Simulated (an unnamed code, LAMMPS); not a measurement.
**Structural relaxation of Zn2+ PF6- in diethyl carbonate and dimethoxyethane, from a frame at 400 K (128 atoms)**

How does Zn2+ PF6- in diethyl carbonate and dimethoxyethane, from a frame at 400 K (128 atoms) relax, and what do bonds, charges and levels look like afterwards?

Program: the unnamed code. Level of theory: Kohn-Sham DFT, PBE+D4, PAW (set soft_2), plane waves. Results are calculated unless marked as measured.

**1. Starting point**

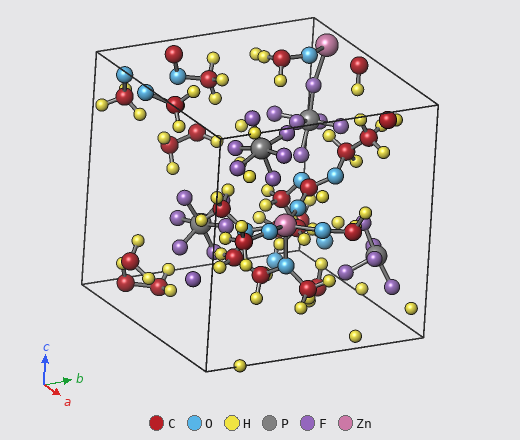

The cell as given, slightly off an axis (carbon red, oxygen blue, hydrogen yellow, phosphorus grey, fluorine purple, zinc pink). Bonds to atoms that aren't drawn are left out. Some periodic images of atoms are drawn too.

The cell holds 128 atoms: 25 C, 13 O, 60 H, 4 P, 24 F and 2 Zn. Cell: a = 11.437 Å, b = 11.437 Å, c = 11.437 Å, α = 90.0°, β = 90.0°, γ = 90.0°. 1 diethyl carbonate, 5 dimethoxyethane, 2 Zn2+, 4 PF6- placed at random, at 1.42 g/cm³; overlaps pushed apart, then 10 ps at 550 K with stiff harmonic cages for PF6 and BF4 with UFF radii; divalent ions of Li, Roberts, Chakravorty and Merz (J. Chem. Theory Comput. 9, 2733 (2013)); MMFF94 bonds, angles, torsions, charges and radii (Halgren, J. Comput. Chem. 17, 490 (1996)) in harmonic and 12-6 forms; charges of ions scaled by 0.8. Snapshot after 30 ps at 400 K and fixed volume.

Before any run, some limits are plain. The network of contacts between molecules at the start is that of the classical potential that made the cell. Sampling is at Γ alone, for a cell whose shortest periodic width is 11 Å.

**2. Single point at the start**

The forces at the start show how far the geometry lies from a minimum of this functional.

input.yaml reads:

```yaml
crystal:
  lattice:
    - [11.43715, 0.0, 0.0]
    - [0.0, 11.43715, 0.0]
    - [0.0, 0.0, 11.43715]
  atoms:
    - { symbol: C, position: [0.72412, 0.85278, 0.77759] }
    - { symbol: C, position: [0.63972, 0.80322, 0.69312] }
    - { symbol: O, position: [0.70943, 0.71846, 0.62713] }
    - { symbol: C, position: [0.64289, 0.63922, 0.56412] }
    [... 118 atom lines left out ...]
    - { symbol: F, position: [0.71158, 0.31487, 0.93475] }
    - { symbol: F, position: [0.76276, 0.22975, 0.75197] }
    - { symbol: F, position: [0.86409, 0.38096, 0.82151] }
    - { symbol: F, position: [0.74318, 0.40941, 0.67461] }
    - { symbol: Zn, position: [0.22199, 0.93421, 0.97449] }
    - { symbol: Zn, position: [0.80062, 0.44579, 0.4894] }
kpoints:
  mp_grid: { grid: [1, 1, 1] }
hamiltonian:
  xc: pbe
  dispersion: d4
scf:
  occupations: { method: fixed }
output:
  forces: true
  stress: true
  populations: true
  dos:
    method: { smearing: { sigma: 0.1 } }
    de: 0.1
    projected: { site_lists: { C: [C], F: [F], H: [H], O: [O], P: [P] } }
  eigenvalues: true
```

The run is started by

```console
$ dft run input.yaml --threads 4 --pin off --max-ram 8192MiB --backend cpu --events-out ev --progress --plain --runs-dir out
```

Run time: 20 s. Hardware: 4 threads of Arm Neoverse V2, shared host; peak memory 1.9 GiB; 77 s of CPU time.

Numbers from this run:

```
free energy                                      : -43672.4637 eV
free energy per atom                             : -341.1911 eV/atom
SCF cycles                                       : 10
pressure                                         : 3.91 GPa
r.m.s. force component                           : 1.132 eV/Å
longest force                                    : 5.196 eV/Å
Fermi energy                                     : -0.7046 eV
gap (highest filled to lowest empty level) : 4.072 eV
spilling of the projection                       : 0.01211
```

The r.m.s. force component of 1.1 eV/Å and the pressure of 3.9 GPa set the starting point.

Neighbours are counted within 1.34 Å (H-C), 1.85 Å (C-C), 1.73 Å (C-O), 2.00 Å (F-P), 2.12 Å (F-Zn), 2.43 Å (O-Zn).

Length of the force by element and coordination:

| element | coordination | atoms | mean length of the force (eV/Å) | spread | least | most |
| --- | --- | --- | --- | --- | --- | --- |
| C | all | 25 | 2.31 | 0.930 | 0.828 | 4.37 |
| C | 3 | 1 | 2.51 | 0 | 2.51 | 2.51 |
| C | 4 | 24 | 2.30 | 0.948 | 0.828 | 4.37 |
| F | all | 24 | 1.68 | 0.772 | 0.425 | 3.99 |
| F | 1 | 23 | 1.72 | 0.765 | 0.425 | 3.99 |
| F | 2 | 1 | 0.783 | 0 | 0.783 | 0.783 |
| H | all | 60 | 1.09 | 0.656 | 0.281 | 3.65 |
| O | all | 13 | 2.89 | 0.787 | 1.55 | 4.02 |
| O | 2 | 4 | 3.16 | 0.770 | 1.84 | 3.79 |
| O | 3 | 9 | 2.77 | 0.765 | 1.55 | 4.02 |
| P | all | 4 | 2.67 | 1.48 | 1.49 | 5.20 |
| Zn | all | 2 | 1.51 | 0.136 | 1.37 | 1.64 |
| Zn | 5 | 1 | 1.64 | 0 | 1.64 | 1.64 |
| Zn | 6 | 1 | 1.37 | 0 | 1.37 | 1.37 |

**3. Cell and atoms relaxed**

The cell is relaxed with the atoms, since the starting lattice needn't suit this functional.

input.yaml, the sections that differ from step 2:

```yaml
output:
  forces: true
relax:
  f_tol: 0.03
  max_steps: 200
  cell: {}
# crystal, kpoints, hamiltonian, scf: as in step 2
```

Elapsed: 17 min, on 4 threads; peak memory 1.7 GiB; 65 min of CPU time.

The steps of the relaxation (22 of 89):

| step | energy less that of the first step (eV) | largest force component (eV/Å) | pressure (GPa) | volume (Å³) |
| --- | --- | --- | --- | --- |
| 1 | 0.0000 | 4.0219 | 3.91 | 1496.08 |
| 5 | -9.9518 | 0.2859 | -0.32 | 1483.24 |
| 9 | -10.4373 | 0.2244 | -0.13 | 1453.08 |
| 14 | -10.5947 | 0.2591 | -0.04 | 1443.20 |
| 18 | -10.6894 | 0.4623 | -0.27 | 1430.84 |
| 22 | -10.7583 | 0.0658 | 0.02 | 1427.99 |
| 26 | -10.7978 | 0.1593 | -0.02 | 1428.05 |
| 30 | -10.8454 | 0.0412 | -0.01 | 1422.78 |
| 35 | -10.9647 | 0.1517 | 0.01 | 1417.09 |
| 39 | -11.0762 | 0.2549 | -0.11 | 1412.14 |
| 43 | -11.1146 | 0.0883 | -0.02 | 1411.21 |
| 47 | -11.1454 | 0.0881 | -0.02 | 1408.87 |
| 51 | -11.1636 | 0.1647 | -0.11 | 1407.22 |
| 55 | -11.1764 | 0.0528 | -0.01 | 1406.82 |
| 60 | -11.1822 | 0.0499 | -0.01 | 1407.39 |
| 64 | -11.1938 | 0.0423 | 0.01 | 1405.66 |
| 68 | -11.2013 | 0.0568 | -0.02 | 1404.60 |
| 72 | -11.2149 | 0.0492 | -0.02 | 1401.09 |
| 76 | -11.2398 | 0.0296 | -0.02 | 1393.93 |
| 81 | -11.2381 | 0.0308 | -0.02 | 1356.47 |
| 85 | -11.2071 | 0.0602 | -0.10 | 1333.83 |
| 89 | -11.1672 | 0.0183 | 0.00 | 1327.29 |

Relaxation steps 12, 21, 29, 40, 42, 65, 80 were tried and not accepted.

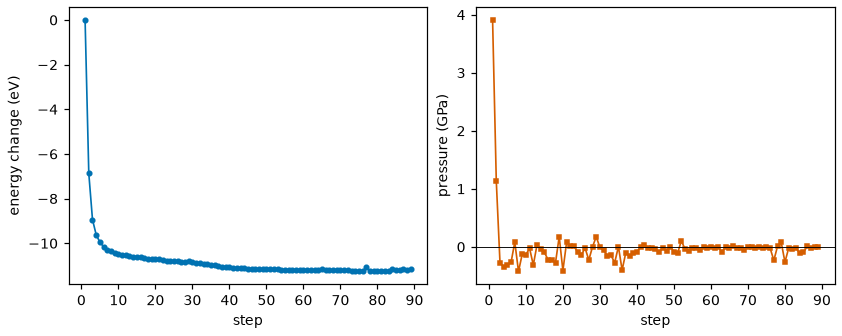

Energy and pressure along the relaxation.

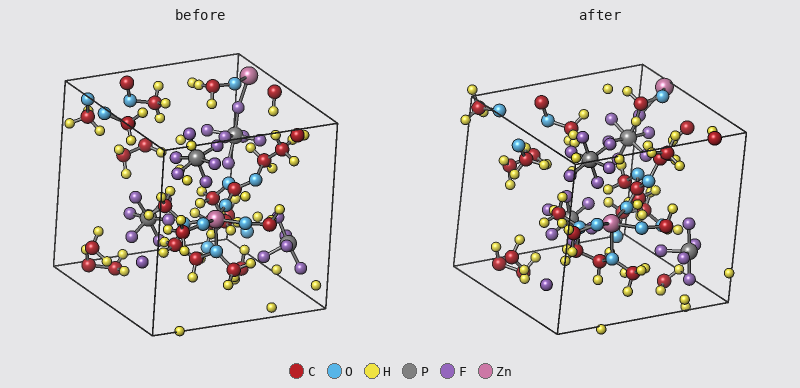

The structure before and after the relaxation, drawn at the same scale. Bonds to atoms that aren't drawn are left out.

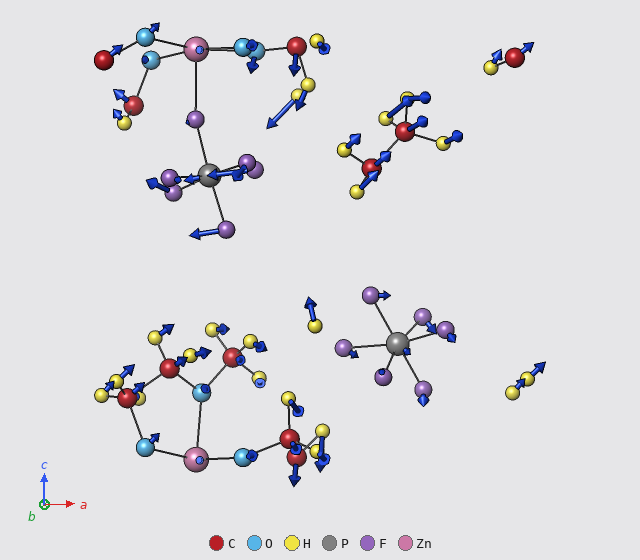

Displacements in the relaxation, scaled, measured against the changing cell; the longest in the cell stands for 3.44 Å. Drawn is a slice 4 Å thick, seen along the normal of the ac plane. Bonds to atoms that aren't drawn are left out.

| cell as run | before | after | change |
| --- | --- | --- | --- |
| a (Å) | 11.437 | 11.497 | +0.5 % |
| b (Å) | 11.437 | 11.101 | -2.9 % |
| c (Å) | 11.437 | 10.450 | -8.6 % |
| α (°) | 90.00 | 85.16 | -5.4 % |
| β (°) | 90.00 | 89.22 | -0.9 % |
| γ (°) | 90.00 | 87.12 | -3.2 % |
| volume (Å³/atom) | 11.69 | 10.37 | -11.3 % |

The atoms that moved most (Å, as changes of fractional coordinates times the final cell):

| atom | dx | dy | dz | length |
| --- | --- | --- | --- | --- |
| H10 | 1.593 | -2.564 | 1.644 | 3.437 |
| H11 | 1.284 | -2.812 | 0.329 | 3.109 |
| F105 | -2.980 | 0.727 | -0.421 | 3.096 |
| H43 | -1.012 | 0.325 | -2.809 | 3.003 |
| H42 | -2.070 | -0.264 | -2.096 | 2.957 |
| H44 | -0.098 | 0.800 | -2.739 | 2.855 |
| C1 | 1.243 | -2.195 | 0.990 | 2.710 |
| H81 | -2.392 | -0.135 | 0.954 | 2.579 |

The relaxation changed the energy by -87.2 meV/atom, and atoms moved by 1.4 Å r.m.s., 3.4 Å at most.

**4. Local order after relaxation**

Bonds before and after, by the cutoffs listed below:

| pair | bonds before | bonds after | mean before (Å) | mean after (Å) | spread before (Å) | spread after (Å) |
| --- | --- | --- | --- | --- | --- | --- |
| H-C | 60 | 60 | 1.094 | 1.097 | 0.033 | 0.003 |
| C-C | 7 | 7 | 1.500 | 1.504 | 0.026 | 0.001 |
| C-O | 25 | 25 | 1.431 | 1.429 | 0.051 | 0.053 |
| F-P | 24 | 24 | 1.613 | 1.639 | 0.025 | 0.020 |
| F-Zn | 2 | 1 | 2.121 | 2.222 | 0.136 | 0.000 |
| O-Zn | 10 | 10 | 1.924 | 2.101 | 0.066 | 0.049 |

Density 1.60 g/cm³, 10.37 Å³ an atom.

g(r), total and by pair (bins of 0.2 Å):

| r (Å) | total | H-H | H-C | H-F | H-O | H-P | H-Zn |
| --- | --- | --- | --- | --- | --- | --- | --- |
| 1.00 | 2.79 | 0.00 | 15.25 | 0.00 | 0.00 | 0.00 | 0.00 |
| 1.20 | 0.55 | 0.00 | 2.78 | 0.00 | 0.00 | 0.00 | 0.00 |
| 1.40 | 0.76 | 0.00 | 0.00 | 0.00 | 0.00 | 0.00 | 0.00 |
| 1.60 | 0.75 | 0.00 | 0.00 | 0.00 | 0.00 | 0.00 | 0.00 |
| 1.80 | 1.00 | 4.43 | 0.00 | 0.00 | 0.00 | 0.00 | 0.00 |
| 2.00 | 0.84 | 0.07 | 0.00 | 0.00 | 8.05 | 0.00 | 0.00 |
| 2.20 | 0.70 | 0.17 | 2.27 | 0.14 | 0.45 | 0.00 | 0.00 |
| 2.40 | 1.45 | 1.47 | 0.12 | 1.47 | 0.36 | 0.00 | 0.00 |
| 2.60 | 1.12 | 1.47 | 1.69 | 1.90 | 1.27 | 0.00 | 0.00 |
| 2.80 | 0.59 | 0.81 | 0.50 | 0.94 | 1.24 | 0.00 | 0.00 |
| 3.00 | 0.64 | 0.97 | 0.59 | 0.45 | 0.38 | 0.23 | 0.96 |
| 3.20 | 0.91 | 0.60 | 0.82 | 0.69 | 0.27 | 1.05 | 5.94 |
| 3.40 | 0.99 | 0.66 | 0.86 | 1.00 | 1.14 | 2.62 | 2.27 |
| 3.60 | 1.03 | 1.18 | 0.78 | 1.38 | 0.58 | 1.71 | 1.38 |
| 3.80 | 0.87 | 0.93 | 0.95 | 0.89 | 0.70 | 1.37 | 0.89 |
| 4.00 | 1.02 | 0.84 | 1.07 | 1.21 | 0.67 | 1.51 | 4.71 |
| 4.20 | 1.04 | 1.00 | 0.72 | 1.46 | 0.96 | 1.36 | 0.26 |
| 4.40 | 1.04 | 0.74 | 1.05 | 1.35 | 1.29 | 1.59 | 0.44 |
| 4.60 | 1.23 | 1.17 | 1.27 | 1.47 | 1.58 | 0.94 | 0.00 |
| 4.80 | 1.04 | 1.06 | 0.87 | 1.24 | 1.20 | 0.84 | 0.00 |
| 5.00 | 1.02 | 0.92 | 0.94 | 1.11 | 1.01 | 1.93 | 0.89 |

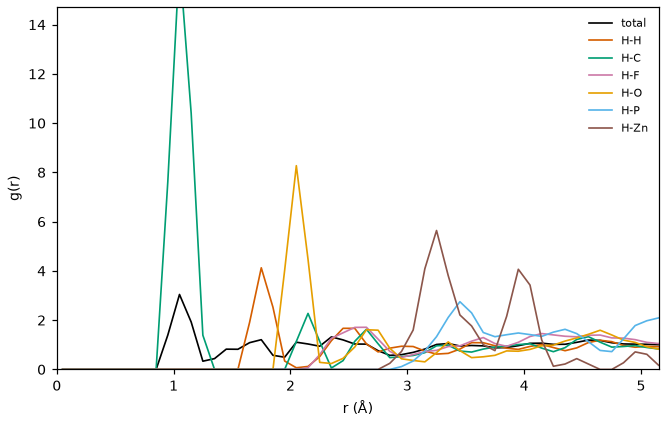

Pair distribution functions, lightly smoothed, with peaks cut at 14.

Bonds by pair of elements; cutoffs follow the first minimum of g(r), held within bounds set by covalent radii, and pairs that aren't listed don't count as bonded:

| pair A-B | cutoff (Å) | bonds | mean length (Å) | spread (Å) | shortest (Å) | B about A | A about B |
| --- | --- | --- | --- | --- | --- | --- | --- |
| H-C | 1.34 | 60 | 1.10 | 0.003 | 1.09 | 1 | 2.4 |
| C-C | 1.85 | 7 | 1.50 | 0.001 | 1.50 | 0.56 | 0.56 |
| C-O | 1.73 | 25 | 1.43 | 0.053 | 1.25 | 1 | 1.92 |
| F-P | 2 | 24 | 1.64 | 0.02 | 1.61 | 1 | 6 |
| F-Zn | 2.38 | 1 | 2.22 | 0 | 2.22 | 0.042 | 0.5 |
| O-Zn | 2.5 | 10 | 2.10 | 0.049 | 1.99 | 0.769 | 5 |

How many atoms have how many bonded neighbours:

| element | mean | 1 | 2 | 3 | 4 | 5 | 6 |
| --- | --- | --- | --- | --- | --- | --- | --- |
| C | 3.96 | 0 | 0 | 1 | 24 | 0 | 0 |
| F | 1.04 | 23 | 1 | 0 | 0 | 0 | 0 |
| H | 1 | 60 | 0 | 0 | 0 | 0 | 0 |
| O | 2.69 | 0 | 4 | 9 | 0 | 0 | 0 |
| P | 6 | 0 | 0 | 0 | 0 | 0 | 4 |
| Zn | 5.5 | 0 | 0 | 0 | 0 | 1 | 1 |

Bond angles, per cent of each kind in bins of 5°:

| angle (°) | F-P-F | H-C-O | H-C-H | C-C-H | O-Zn-O |
| --- | --- | --- | --- | --- | --- |
| 75–80 | 0.0 | 0.0 | 0.0 | 0.0 | 20.0 |
| 80–85 | 0.0 | 0.0 | 0.0 | 0.0 | 0.0 |
| 85–90 | 40.0 | 0.0 | 0.0 | 0.0 | 10.0 |
| 90–95 | 40.0 | 0.0 | 0.0 | 0.0 | 15.0 |
| 95–100 | 0.0 | 0.0 | 0.0 | 0.0 | 20.0 |
| 100–105 | 0.0 | 1.8 | 0.0 | 0.0 | 10.0 |
| 105–110 | 0.0 | 74.1 | 58.3 | 30.0 | 5.0 |
| 110–115 | 0.0 | 24.1 | 41.7 | 70.0 | 0.0 |
| 115–120 | 0.0 | 0.0 | 0.0 | 0.0 | 0.0 |
| 120–125 | 0.0 | 0.0 | 0.0 | 0.0 | 0.0 |
| 125–130 | 0.0 | 0.0 | 0.0 | 0.0 | 0.0 |
| 130–135 | 0.0 | 0.0 | 0.0 | 0.0 | 0.0 |
| 135–140 | 0.0 | 0.0 | 0.0 | 0.0 | 0.0 |
| 140–145 | 0.0 | 0.0 | 0.0 | 0.0 | 0.0 |
| 145–150 | 0.0 | 0.0 | 0.0 | 0.0 | 0.0 |
| 150–155 | 0.0 | 0.0 | 0.0 | 0.0 | 5.0 |
| 155–160 | 0.0 | 0.0 | 0.0 | 0.0 | 0.0 |
| 160–165 | 0.0 | 0.0 | 0.0 | 0.0 | 5.0 |
| 165–170 | 0.0 | 0.0 | 0.0 | 0.0 | 5.0 |
| 170–175 | 0.0 | 0.0 | 0.0 | 0.0 | 5.0 |
| 175–180 | 20.0 | 0.0 | 0.0 | 0.0 | 0.0 |

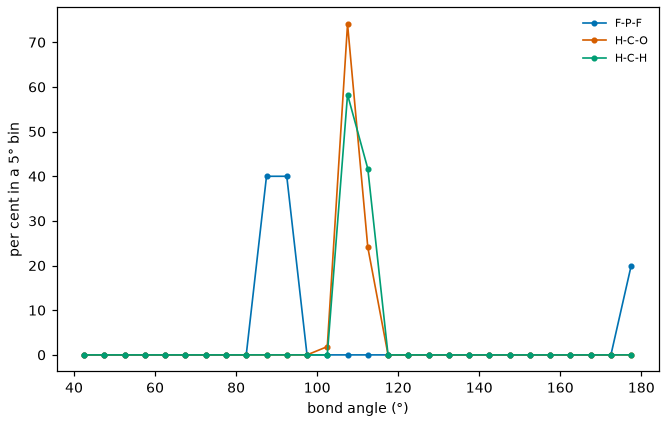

Distributions of the most common bond angles.

Bond angles (no mean is given where the spread exceeds 20°):

| angle | count | mean (°) | spread (°) |
| --- | --- | --- | --- |
| F-P-F | 60 | - | - |
| H-C-O | 54 | 109 | 1.5 |
| H-C-H | 48 | 110 | 0.8 |
| C-C-H | 30 | 111 | 1.4 |
| O-Zn-O | 20 | - | - |

Bond length by coordination (bonds to H left out):

| element | coordination | atoms | mean bond length (Å) |
| --- | --- | --- | --- |
| C | 3 | 1 | 1.29 |
| C | 4 | 24 | 1.47 |
| F | 1 | 23 | 1.64 |
| F | 2 | 1 | 1.97 |
| O | 2 | 4 | 1.46 |
| O | 3 | 9 | 1.67 |
| Zn | 5 | 1 | 2.08 |
| Zn | 6 | 1 | 2.14 |

Rings of the network by King's shortest-path rule, up to 12 atoms, one path for each pair of neighbours; H, halogens, alkali and alkaline-earth atoms are left out, and the last column divides by all other atoms, bonded or not:

| ring size (atoms) | rings | per network atom |
| --- | --- | --- |
| 5 | 4 | 0.091 |

With the cutoffs above, 96 % of C atoms have 4, 96 % of F atoms have 1, all H atoms have 1 and 69 % of O atoms have 3 bonded neighbours. All rings counted have 5 atoms.

(Part 1 of 2 ends here.)

[Logs are printed without paths, hosts, clocks, repeated set-up lines and the standing remarks that a program may print on its own settings, such as how far it seeks lower states.]

[Hosts, paths, dates, database ids (printed as entryN), source tags and the programs' standing remarks are cut or masked in the printed files.]

[The MMFF94 radii named for the starting cell were scaled by 0.96; in molecules described by MMFF94, hydrogen bound to N, O or S took a small fixed 12-6 site in their place.]
